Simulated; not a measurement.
## Bands by layer and vacuum level of the (111) face of rock-salt LaSe (12-atom slab)

Aim: the bands that angle-resolved photoemission would see on the (111) face of rock-salt LaSe (12-atom slab), and the vacuum level.

Program: an electronic-structure code. Level of theory: DFT, PBEsol+U, plane-wave PAW, default files, scalar-relativistic. Results are calculated unless marked as measured.

## (1) Set-up

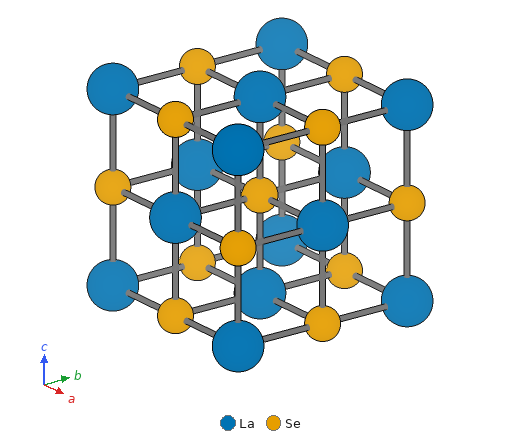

The cell as given, from a free direction (lanthanum blue, selenium orange). This picture shows the conventional cell, with its axes. Some periodic images of atoms are drawn too.

As a file:

```cif
data_structure
_symmetry_space_group_name_H-M 'P 1'
_symmetry_Int_Tables_number 1
_cell_length_a 4.2851
_cell_length_b 4.2851
_cell_length_c 4.2851
_cell_angle_alpha 60.000
_cell_angle_beta 60.000
_cell_angle_gamma 60.000
_cell_volume 55.64
loop_
_atom_site_label
_atom_site_type_symbol
_atom_site_fract_x
_atom_site_fract_y
_atom_site_fract_z
_atom_site_occupancy
La1 La 0.00000 0.00000 0.00000 1
Se2 Se 0.50000 0.50000 0.50000 1
```

## (2) The crystal that the slab is cut from

The crystal itself, as given and without relaxation, is the reference for what the surface changes.

The input, input.yaml:

```yaml
crystal:
  lattice:
    - [0.0, 3.03, 3.03]
    - [3.03, 0.0, 3.03]
    - [3.03, 3.03, 0.0]
  atoms:
    - { symbol: La, position: [0.0, 0.0, 0.0] }
    - { symbol: Se, position: [0.5, 0.5, 0.5] }
kpoints:
  mp_grid: { grid: [6, 6, 6] }
scf:
  occupations: { method: fermi_dirac, width: 0.02 }
  n_extra_bands: 4
hamiltonian:
  xc: pbesol
  pseudopotentials: { kind: paw }
  hubbard:
    projectors: ortho-atomic
    sites: [{ species: La, l: f, u_eff: 6 }]
output:
  forces: true
  stress: true
```

Command:

```sh
$ dft run input.yaml --threads 4 --pin off --max-ram 14336MiB --backend cpu --events-out ev --progress --plain --runs-dir out
```

Numbers of over 12 decimals in the logs are rounded to 6 here.

The log of the run:

```text
scf.n_extra_bands = 4 over 14 filled bands (N_el = 27.0): the run solves 18 bands
Engine: dft, aarch64-unknown-linux-gnu
Pseudopotentials: kind: paw
Pseudopotential: La, paw, valence charge 11, recommended cutoff 420 eV (normal), La.paw
Pseudopotential: Se, paw, valence charge 16, recommended cutoff 420 eV (normal), Se.paw
Functional definition: PBEsol
  exchange = pbesol_x
  correlation = pbesol_c
Crystal: 2 atoms, lattice volume = 55.636 Å³
Basis set: ecut = 420 eV, 1067 PW (Γ), exchange–correlation on 60×60×60 points (8 copies of the dense FFT grid, shifted against one another)
Bands: 18, of which v1, the nominal top of the filled ones, is band 14 counted from 1 (13 counted from 0)
Symmetry: 48 space group operations
Space group: Fm-3m (ITA 225), of the structure as read, at distance tolerance 3.8e-5 Å
k-points: 16 of 216
Non-local potential: La, projectors of the file, l = 0: 3, l = 1: 2, l = 2: 2, l = 3: 3
Non-local potential: Se, projectors of the file, l = 0: 2, l = 1: 2, l = 2: 3, l = 3: 1
PAW form: soft (Blöchl's): semilocal exchange-correlation on the pseudo side does not see the compensation charge
PAW frozen core: La, regenerated for the run's functional, and the local potential with it (the file was generated under x = pbe(κ = 0.804, μ = 0.219515), c = pbe(β = 0.066725))
PAW frozen core: Se, regenerated for the run's functional, and the local potential with it (the file was generated under x = pbe(κ = 0.804, μ = 0.219515), c = pbe(β = 0.066725))
PAW one-centre angular grid: La, 590 points (default); XC on 64 Gauss nodes
PAW one-centre angular grid: Se, 590 points (default); XC on 64 Gauss nodes
Initial density: superposition of atomic densities (chi_scale 0.1, normalization cell, long waves kept (reshape's long-wave potential 0.00 eV rms))
Initial wavefunctions: pseudopotential atomic-orbital guess
Functional: x = pbesol(κ = 0.804, μ = 0.123457), c = pbesol(β = 0.046)
SCF iter   1: F=—  HF=-11589.997118 eV  |F-HF|=—  |Δ(HF+E_count)|=         —  Δρ=5.02e-2  dr2=2.51e0  ethr=3.10e-3  ⟨swp⟩=4.2  Hψ=1154  notcnv=0
preconditioner: auto → none  [insulator: Δε(μ)=0.126 eV  Ē_g=12.401 eV  σ=0.020 eV  W_gap=0.73  n_scr=14 (ndim 8)  ℏωp=19.3 eV  f_vac=0.000  D(μ)=0.75/eV (n_scr^D=0)  ε∞_Penn≈3.4]
SCF iter   2: F=—  HF=-11589.211364 eV  |F-HF|=—  |Δ(HF+E_count)|=   7.86e-1  Δρ=2.20e-2  dr2=3.12e-1  ethr=3.10e-3  ⟨swp⟩=4.4  Hψ=799  notcnv=0  defer=4
SCF iter   3: F=—  HF=-11589.089337 eV  |F-HF|=—  |Δ(HF+E_count)|=   1.22e-1  Δρ=1.03e-2  dr2=3.22e-2  ethr=1.16e-3  ⟨swp⟩=4.4  Hψ=695  notcnv=0  defer=4
SCF iter   4: F=—  HF=-11589.074083 eV  |F-HF|=—  |Δ(HF+E_count)|=   1.53e-2  Δρ=7.55e-4  dr2=6.42e-4  ethr=1.19e-4  ⟨swp⟩=3.9  Hψ=596  notcnv=0  defer=4
SCF iter   5: F=—  HF=-11589.073791 eV  |F-HF|=—  |Δ(HF+E_count)|=   2.92e-4  Δρ=1.32e-4  dr2=1.16e-5  ethr=2.38e-6  ⟨swp⟩=2.4  Hψ=580  notcnv=0  defer=4
SCF iter   6: F=—  HF=-11589.073796 eV  |F-HF|=—  |Δ(HF+E_count)|=   4.91e-6  Δρ=4.17e-5  dr2=1.75e-6  ethr=4.31e-8  ⟨swp⟩=2.0  Hψ=506  notcnv=0  defer=4
SCF iter   7: F=-11589.073796 eV  HF=-11589.073796 eV  |F-HF|=2.97e-8  |Δ(HF+E_count)|=   1.75e-7  Δρ=4.34e-6  dr2=1.64e-8  ethr=3.70e-10  ⟨swp⟩=3.7  Hψ=1233  notcnv=0
SCF 1 converged in 7 iterations: F = -11589.073796 eV  dr2 = 1.64e-8
  greatest PAW one-centre occupation: 1.000 electrons in one spin orbital (limit 2), on the Se atom at site 1 (counted from 0), in its partial waves of l = 2
SCF converged after 7 iterations
Free energy (F): -11589.073796 eV
Harris-Foulkes:  -11589.073796 eV  (|F-HF|=2.97e-8)
Internal energy: -11589.072962 eV  (E = F + TS)
E sigma→0 (E₀):  -11589.073379 eV
Entropy (-TS):   -0.000834 eV (-0.417 meV/atom)
Fermi energy:    12.316473 eV
--- Per-component energies (eV) ---
  E_band       = -381.209242
  E_kinetic    = 313.521578
  E_local      = -2811.807569  (includes V_loc(G=0)·N_el)
  E_nonlocal   = -498.550735
  E_hartree    = 1354.279120
  E_xc         = -243.808287
  E_vxc        = -248.133298  (∫ρ·V_xc dr)
  E_hubbard    = 0.288901  (on-site DFT+U / exact-exchange correction)
  E_vhub       = 0.286421  (the Hubbard potential's part of the band-sum identity)
  E_paw        = -7194.834320  (= ΣΔE_a)
  E_vpaw       = 154.913158  (= ΣTr[D̂ρ^β])
  E_aug_tail   = -0.000626  (compensation charges beyond the density's cutoff)
  E_ewald      = -2509.338985
  E_core_change = 1.177960  (= ΣΔE_core)
  E_smearing   = -0.000834  (= −TS)
  E_closure    = -0.000000  (closes the sum)
  Σ components = -11589.073796   (vs F -11589.073796, Δ=0.00e0)
--- Forces (eV/Å), atoms counted from 1 ---
  atom   1  La    -0.00000000     0.00000000    -0.00000000
  atom   2  Se     0.00000000    -0.00000000    -0.00000000
  max |Σ_I F_I| component: 2.09e-29 eV/Å
--- Stress (GPa, compression-positive) ---
        0.120529      -0.000000       0.000000
       -0.000000       0.120529       0.000000
       -0.000000       0.000000       0.120529
  P = ⅓ Tr σ = 0.1205 GPa (1.205 kbar)
Occupation matrices written to <dir>
```

It took 0.66 s on 4 threads of Arm Neoverse V1, shared host; peak memory 0.35 GiB; 1.8 s of CPU time.

In the SCF lines HF is the Harris–Foulkes energy and dr2 the Hartree energy of the density residual, in eV; the loop may stop once dr2 is under the threshold and the program's other checks hold. Hψ counts applications of the Hamiltonian.

This step gave:

```
free energy             : -11589.0738 eV
energy at zero smearing : -11589.0734 eV
smearing term TS        : 8.34e-4 eV
Fermi energy            : 12.32 eV
symmetry operations     : 48
pressure                : 0.1205 GPa
```

The run ends at a pressure of 0.12 GPa.

(Continued in part 2 of 5.)

[Logs are printed without paths, hosts, clocks, repeated set-up lines and the standing remarks that a program may print on its own settings, such as how far it seeks lower states.]

[Hosts, paths, dates, database ids (printed as entryN), source tags and the programs' standing remarks are cut or masked in the printed files.]

[Maps of the electrostatic potential energy from the program leave out the sawtooth potential of an applied field or a dipole correction, so their vacuum need not be flat; work functions include it.]
